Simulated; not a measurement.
Run report: CaC$_{2}$, band-structure calculation

The run: band-structure calculation of CaC$_{2}$ (6 atoms in the cell). Method and program: DFT, PBE, plane waves, PAW, no spin polarisation.

The structure derives from a Materials Project entry. The geometry comes from this level: r2SCAN. Figures and captions count atoms from 1; the log counts them from 0 in places.

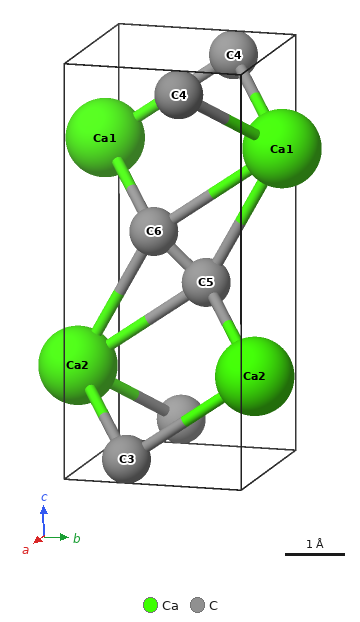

*The structure (ball-and-stick view of the cell of the calculation, seen slightly off an axis; atoms are numbered from 1 in the order of the input). An atom can appear more than once, as a periodic image.*

Input file
```yaml
crystal:
  lattice:
    - [3.7773526044, 0.0431540138, -0.110619035]
    - [1.8418746297, 3.6302179109, -0.1482309994]
    - [0.2060888245, 0.8369292266, 7.1680601659]
  atoms:
    - { symbol: Ca, position: [0.2500190858, 0.9999956999, 0.7500116981] }
    - { symbol: Ca, position: [0.7499809142, 4.3001e-06, 0.2499883019] }
    - { symbol: C, position: [0.0646468134, 0.3718590623, 0.0641179674] }
    - { symbol: C, position: [0.9353531866, 0.6281409377, 0.9358820326] }
    - { symbol: C, position: [0.4352782716, 0.6281633497, 0.4358932711] }
    - { symbol: C, position: [0.5647217284, 0.3718366503, 0.5641067289] }
kpoints:
  mp_grid: { grid: [8, 8, 4] }
  band_path:
    path:
      - [[0.0, 0.0, 0.0], [-0.4999999994286, 7.511169501415e-18, -0.4999999994286], [-0.4999865772836, -0.2504530721313, -1.000892721546]]
      - [[-0.4999866262746, -0.7495754169928, 0.0008625397397319], [-0.4999999998579, -0.5000284902087, 0.4999430197247], [0.0, 0.0, 0.0], [2.67957283069e-05, -0.4999999989154, -0.9999732021026]]
      - [[-0.4999866017791, -0.5000142445621, -0.5000150909033], [0.0, 0.0, 0.0], [1.339764949139e-05, -0.5000142445621, -1.509147463453e-05]]
    npoints: 10
hamiltonian:
  xc: pbe
scf:
  occupations: { method: fermi_dirac, width: 0.02 }
  n_extra_bands: 5
output:
  forces: true
  stress: true
  eigenvalues: true
  write_density: true
  write_potential: true
  elf: true
  volumetric_format: npy
```

Hardware: 4 threads of Arm Neoverse V1, 24 GiB of memory available, shared host.

Launch command:
```bash
dft run input.yaml --threads 4 --pin off --max-ram 5529MiB --backend cpu --events-out ev --progress --plain --runs-dir out
```

What the program printed
```
scf.n_extra_bands = 5 over 18 filled bands (N_el = 36.0): the run solves 23 bands
Engine: dft, aarch64-unknown-linux-gnu
Pseudopotentials: kind: paw
Pseudopotential: Ca, paw, valence charge 10, recommended cutoff 420 eV (normal), Ca.paw
Pseudopotential: C, paw, valence charge 4, recommended cutoff 420 eV (normal), C.paw
Functional definition: PBE
  parameter kappa = 0.804
  parameter beta = 0.06672455060314922
  exchange = pbe_x(kappa = kappa, mu = beta*pi^2/3)
  correlation = pbe_c(beta = beta)
Crystal: 6 atoms, lattice volume = 98.103 Å³
Basis set: ecut = 420 eV, 1909 PW (Γ), exchange–correlation on 54×60×100 points (8 copies of the dense FFT grid, shifted against one another)
Bands: 23, of which v1, the nominal top of the filled ones, is band 18 counted from 1 (17 counted from 0)
Symmetry: 2 space group operations
Space group: P-1 (ITA 2), of the structure as read, at distance tolerance 4.6e-5 Å
k-points: 132 of 256
Non-local potential: Ca, projectors of the file, l = 0: 3, l = 1: 2, l = 2: 2
Non-local potential: C, projectors of the file, l = 0: 2, l = 1: 2, l = 2: 1
PAW form: soft (Blöchl's): semilocal exchange-correlation on the pseudo side does not see the compensation charge
PAW one-centre angular grid: Ca, 110 points (default); XC on 64 Gauss nodes
PAW one-centre angular grid: C, 110 points (default); XC on 64 Gauss nodes
Initial density: superposition of atomic densities (neutral atoms: chi_scale 0, normalization atom), corrected by the library's trained network
Initial wavefunctions: pseudopotential atomic-orbital guess
Functional: x = pbe(κ = 0.804, μ = 0.2195149727645171), c = pbe(β = 0.06672455060314922)
SCF iter   1: F=—  HF=-4637.424044 eV  |F-HF|=—  |Δ(HF+E_count)|=         —  Δρ=2.39e-3  dr2=7.14e-3  ethr=1.77e-3  ⟨swp⟩=9.7  Hψ=18019  notcnv=0
preconditioner: auto → Resta (q_TF=auto, 2.308 Å⁻¹)  ε∞=3.1  [insulator: Δε(μ)=2.399 eV  Ē_g=14.541 eV  σ=0.020 eV  W_gap=1.00  n_scr=22 (ndim 8)  ℏωp=21.2 eV  f_vac=0.000  D(μ)=0.00/eV (n_scr^D=0)  ε∞_Penn≈3.1]
SCF iter   2: F=—  HF=-4637.429152 eV  |F-HF|=—  |Δ(HF+E_count)|=   5.11e-3  Δρ=1.23e-3  dr2=1.35e-3  ethr=1.98e-5  ⟨swp⟩=2.5  Hψ=5986  notcnv=0  defer=132
SCF iter   3: F=—  HF=-4637.431246 eV  |F-HF|=—  |Δ(HF+E_count)|=   2.09e-3  Δρ=3.52e-4  dr2=1.42e-4  ethr=3.74e-6  ⟨swp⟩=2.0  Hψ=4398  notcnv=0  defer=132
SCF iter   4: F=—  HF=-4637.431363 eV  |F-HF|=—  |Δ(HF+E_count)|=   1.17e-4  Δρ=8.27e-5  dr2=5.45e-6  ethr=3.93e-7  ⟨swp⟩=2.6  Hψ=5024  notcnv=0  defer=132
SCF iter   5: F=—  HF=-4637.431392 eV  |F-HF|=—  |Δ(HF+E_count)|=   2.88e-5  Δρ=1.36e-5  dr2=1.87e-7  ethr=1.51e-8  ⟨swp⟩=2.6  Hψ=5149  notcnv=0  defer=132
SCF iter   6: F=-4637.431392 eV  HF=-4637.431392 eV  |F-HF|=8.83e-9  |Δ(HF+E_count)|=   2.18e-7  Δρ=3.07e-6  dr2=7.92e-9  ethr=2.78e-10  ⟨swp⟩=14.3  Hψ=22309  notcnv=0
SCF 1 converged in 6 iterations: F = -4637.431392 eV  dr2 = 7.92e-9
  greatest PAW one-centre occupation: 0.995 electrons in one spin orbital (limit 2), on the Ca atom at site 1 (counted from 0), in its partial waves of l = 0
```

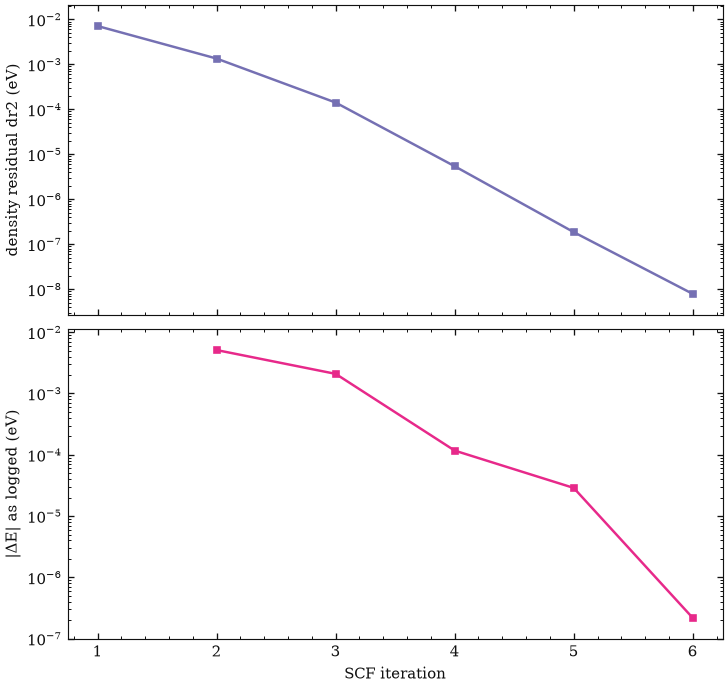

*Convergence of the self-consistent field: density residual dr2 and size of the energy change against the SCF iteration.*

The residual falls at every step.

```
NSCF: frozen V_eff on 73 k-points
SCF converged after 6 iterations
Free energy (F): -4637.431392 eV
Harris-Foulkes:  -4637.431392 eV  (|F-HF|=8.83e-9)
Internal energy: -4637.431392 eV  (E = F + TS)
E sigma→0 (E₀):  -4637.431392 eV
Fermi energy:    5.498356 eV
--- Per-component energies (eV) ---
  E_band       = -312.461616
  E_kinetic    = 903.155264
  E_local      = -1961.706992  (includes V_loc(G=0)·N_el)
  E_nonlocal   = 239.695016
  E_hartree    = 618.659972
  E_xc         = -464.529436
  E_vxc        = -577.060345  (∫ρ·V_xc dr)
  E_paw        = -2112.222379  (= ΣΔE_a)
  E_vpaw       = -153.863457  (= ΣTr[D̂ρ^β])
  E_aug_tail   = 0.000015  (compensation charges beyond the density's cutoff)
  E_ewald      = -1860.482851
  E_smearing   = -0.000000  (= −TS)
  E_closure    = -0.000000  (closes the sum)
  Σ components = -4637.431392   (vs F -4637.431392, Δ=0.00e0)
--- Forces (eV/Å), atoms counted from 1 ---
  atom   1  Ca     0.00000466    -0.00006728    -0.00107395
  atom   2  Ca    -0.00000466     0.00006728     0.00107395
  atom   3  C      0.02119037    -0.41375959     0.47515698
  atom   4  C     -0.02119037     0.41375959    -0.47515698
  atom   5  C     -0.02133499     0.41343635    -0.47580918
  atom   6  C      0.02133499    -0.41343635     0.47580918
  max |Σ_I F_I| component: 0.00e0 eV/Å
--- Stress (GPa, compression-positive) ---
        0.342812      -0.056238       0.069730
       -0.056238       1.674453      -1.203502
        0.069730      -1.203502       2.027158
  P = ⅓ Tr σ = 1.3481 GPa (13.481 kbar)
--- Band table (eV; the first three rows and the last of 132) ---
  k-point 0: bands = ["-34.3225", "-34.3158", "-15.4677", "-15.3386", "-15.3324", "-15.3248", "-15.2358", "-15.2202", "-8.0529", "-7.6681", "-0.0016", "1.9935", "2.0873", "2.6377", "3.3037", "3.7494", "3.9992", "4.1013", "6.6859", "7.9318", "9.1526", "9.7819", "9.9389"]
  k-point 1: bands = ["-34.3215", "-34.3168", "-15.4488", "-15.3556", "-15.3337", "-15.3264", "-15.2335", "-15.2225", "-7.9986", "-7.7269", "0.1740", "1.3173", "2.7072", "2.7436", "3.3869", "3.5758", "3.8724", "3.9257", "7.0150", "8.2161", "8.6526", "9.8393", "9.9060"]
  k-point 2: bands = ["-34.3191", "-34.3191", "-15.4026", "-15.4025", "-15.3301", "-15.3301", "-15.2280", "-15.2280", "-7.8654", "-7.8646", "0.6522", "0.6529", "2.9769", "2.9775", "3.5345", "3.5346", "3.6086", "3.6095", "7.7815", "7.7823", "8.9454", "8.9461", "9.9161"]
  k-point 131: bands = ["-34.3081", "-34.3079", "-15.4369", "-15.4039", "-15.3658", "-15.3546", "-15.3261", "-15.3199", "-7.7454", "-7.5750", "0.8635", "0.9408", "1.5320", "2.8883", "3.0210", "3.1494", "3.5238", "3.5811", "6.9354", "8.2206", "8.7408", "10.5371", "10.9528"]
```

File v_z.tsv
```
# z_ang	v_es[eV]	v_tot[eV]
# format = dft-planar-average/11
# xc	pbe
# density_cutoff_ev	1680
# datasets	Ca=:simpson_from_first_knot:soft	C=:simpson_from_first_knot:soft
# lattice	3.777352604	0.043154014	-0.110619035
# lattice	1.841874630	3.630217911	-0.148230999
# lattice	0.206088824	0.836929227	7.168060166
# sites	6
# site	20	2.940845984	4.268698338	5.200241745
# site	20	2.884470075	0.241602813	1.708968386
# site	6	0.942325578	1.406381399	0.397329239
# site	6	4.882990480	3.103919753	6.511880892
# site	6	2.891030382	2.663965666	2.983245850
# site	6	2.934285677	1.846335485	3.925964282
0.000000	4.232960e0	-5.153838e0
0.144394	3.932719e0	-5.415273e0
0.288788	3.181634e0	-6.060248e0
0.433182	2.566841e0	-6.520224e0
0.577576	2.539284e0	-6.407512e0
0.721970	3.034504e0	-5.807432e0
0.866364	3.631903e0	-5.176861e0
1.010757	3.813289e0	-5.080110e0
1.155151	3.178278e0	-5.884410e0
1.299545	1.854271e0	-7.429344e0
1.443939	3.512493e-1	-9.181144e0
1.588333	-9.105931e-1	-1.064894e1
1.732727	-1.621155e0	-1.146868e1
1.877121	-1.620636e0	-1.146798e1
2.021515	-9.091090e-1	-1.064695e1
2.165909	3.534912e-1	-9.178131e0
2.310303	1.856957e0	-7.425715e0
2.454697	3.181134e0	-5.880562e0
2.599091	3.816191e0	-5.076337e0
2.743484	3.634614e0	-5.173535e0
2.887878	3.036847e0	-5.804760e0
3.032272	2.541137e0	-6.405584e0
3.176666	2.568023e0	-6.519231e0
3.321060	3.182152e0	-6.060069e0
3.465454	3.932662e0	-5.415694e0
3.609848	4.232634e0	-5.154553e0
3.754242	3.932662e0	-5.415694e0
3.898636	3.182152e0	-6.060069e0
4.043030	2.568023e0	-6.519231e0
4.187424	2.541137e0	-6.405584e0
4.331818	3.036847e0	-5.804760e0
4.476211	3.634614e0	-5.173535e0
4.620605	3.816191e0	-5.076337e0
4.764999	3.181134e0	-5.880562e0
4.909393	1.856957e0	-7.425715e0
5.053787	3.534912e-1	-9.178131e0
5.198181	-9.091090e-1	-1.064695e1
5.342575	-1.620636e0	-1.146798e1
5.486969	-1.621155e0	-1.146868e1
5.631363	-9.105931e-1	-1.064894e1
5.775757	3.512493e-1	-9.181144e0
5.920151	1.854271e0	-7.429344e0
6.064545	3.178278e0	-5.884410e0
6.208939	3.813289e0	-5.080110e0
6.353332	3.631903e0	-5.176861e0
6.497726	3.034504e0	-5.807432e0
6.642120	2.539284e0	-6.407512e0
6.786514	2.566841e0	-6.520224e0
6.930908	3.181634e0	-6.060248e0
7.075302	3.932719e0	-5.415273e0
```

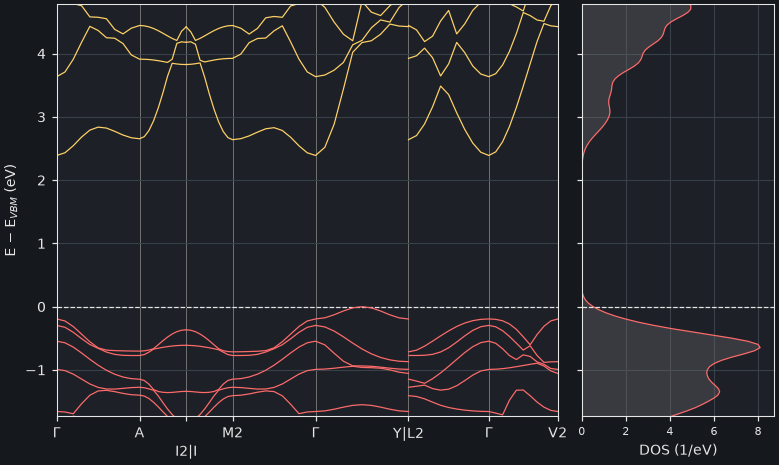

*Band structure along Γ–A–I2|I–M2–Γ–Y|L2–Γ–V2 and density of states (the curve is built from the levels of the k mesh with Gaussians 0.3 eV wide, which also blur the band edges), with energies from the valence-band top.*

There is a gap of 2.39 eV on this path, indirect, from between Γ and Y to Γ.

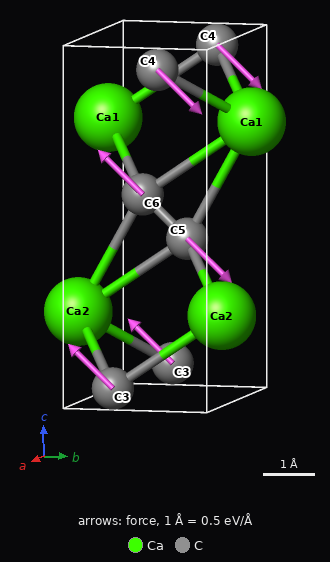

*Forces on the atoms as pink arrows (ball-and-stick view of the cell of the calculation, seen slightly off an axis; atoms are numbered from 1 in the order of the input); the smallest are left out.*

The largest act on all 4 C atoms (0.63 eV/Å). The geometry is not a stationary point of this energy.

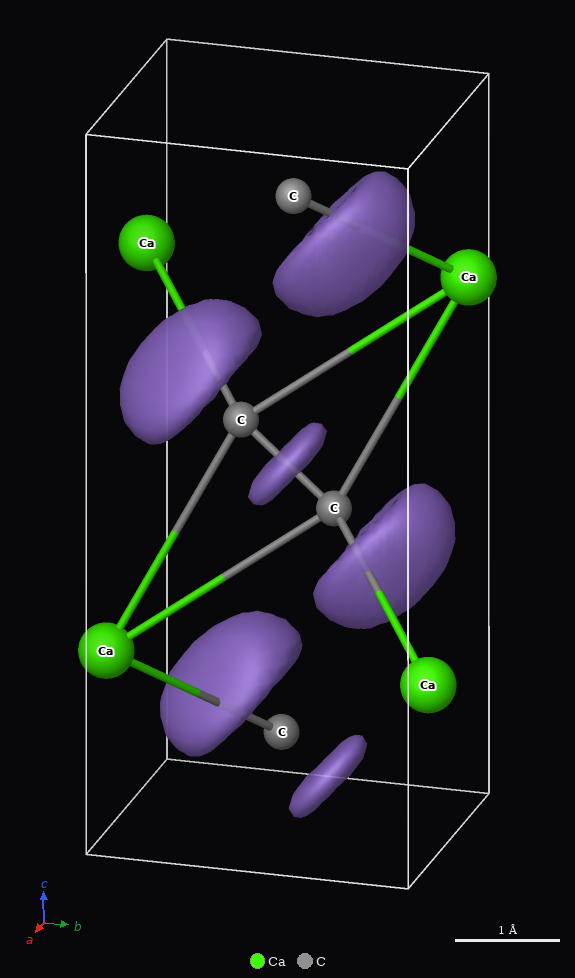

*Isosurface of the ELF at 0.85 (purple), seen slightly off an axis. Only the valence region is drawn (cores and ρ < 0.01 e/Å³ removed). Sticks mark near contacts. The outline is the calculation cell.*

Values along the shortest contacts: C–C (1.25 Å): the ELF peaks at about 0.90 between the atoms (inside overlapping PAW spheres, so only a guide); a multiple bond by its length, whose ELF region spreads away from the axis. Ca–C (2.62 Å): the ELF is about 0.15 at the midpoint, as expected for two separate closed shells. Core electrons are frozen (PAW), so the fields are smoothed inside the atomic spheres.

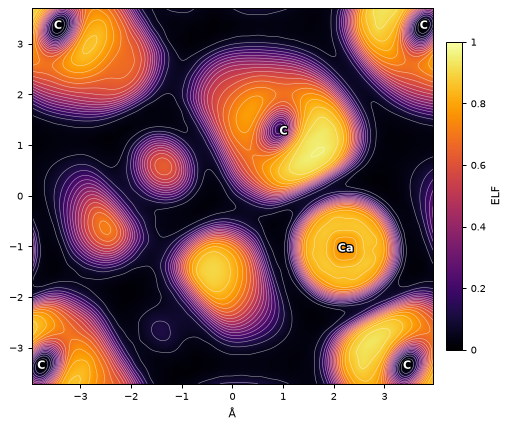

*ELF on the (11̄0) plane of the calculation cell.*

Atoms in the plane: Ca and C. The strong features right at Ca lie inside the PAW spheres (semicore, d or f shells) and say nothing about bonding.

Results in brief

| quantity | value |
| --- | --- |
| outcome | converged |
| space group (tolerance 0.01 Å) | Immm (71) |
| electrons treated | 36 |
| free energy | −4637.4314 eV |
| Fermi energy | 5.498 eV |
| gap on the k-point mesh | 2.39 eV |
| pressure | 1.35 GPa |
| largest force (length of the vector) | 0.631 eV/Å |
| wall time | 5.9 s (CPU time 23 s) |
| peak memory | 0.52 GiB |
